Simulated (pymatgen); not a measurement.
# Cu₃B₇IO₁₃ seen with X-rays and with neutrons

Cu₃B₇IO₁₃ in the cubic space group F4̄3c, with a = 12.020 Å. The two patterns below are simulations from the same structure, for Cu Kα radiation (1.5418 Å) and neutrons of 1.225 Å (without magnetic scattering). The axis Q = 4π sin θ/λ doesn’t depend on the wavelength, so lines of the same planes stand at the same place.

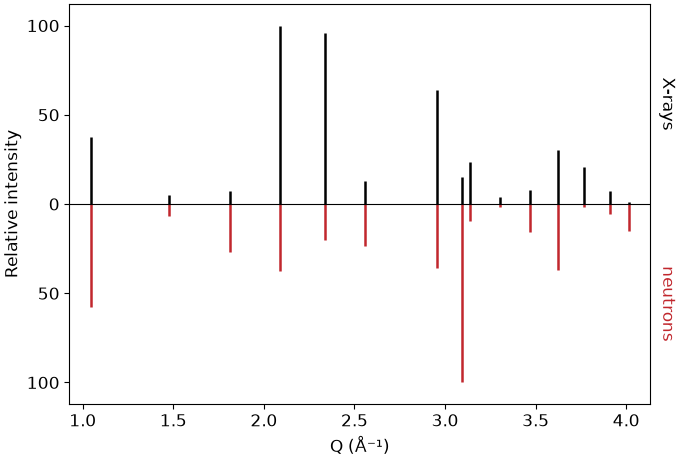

In the range that both cover, (400) (d = 3.005 Å) is the strongest line with X-rays and (531) (d = 2.032 Å) with neutrons. (531) goes from 15 % with X-rays to 100 % with neutrons. (420) goes from 96 % with X-rays to 20 % with neutrons. X-rays scatter from electrons, so I with 53 of them outweighs B with 5, and the atoms' scattering falls off towards high Q. Neutrons scatter from nuclei, without such a fall-off, and with scattering lengths that have nothing to do with the number of electrons: 5.3 fm for I, 7.7 fm for Cu, 5.8 fm for O and 5.3 fm for B. Both patterns are scaled to their strongest line in the range shown; lines under about 0.5 % are missing.

What the underlying runs cost (pymatgen, Cu3B7IO13), all on 1 thread of Arm Neoverse V2, shared host:

| run | wall time |
| --- | --- |
| X-ray powder pattern | 1.3 s |
| neutron powder pattern | 1.3 s |
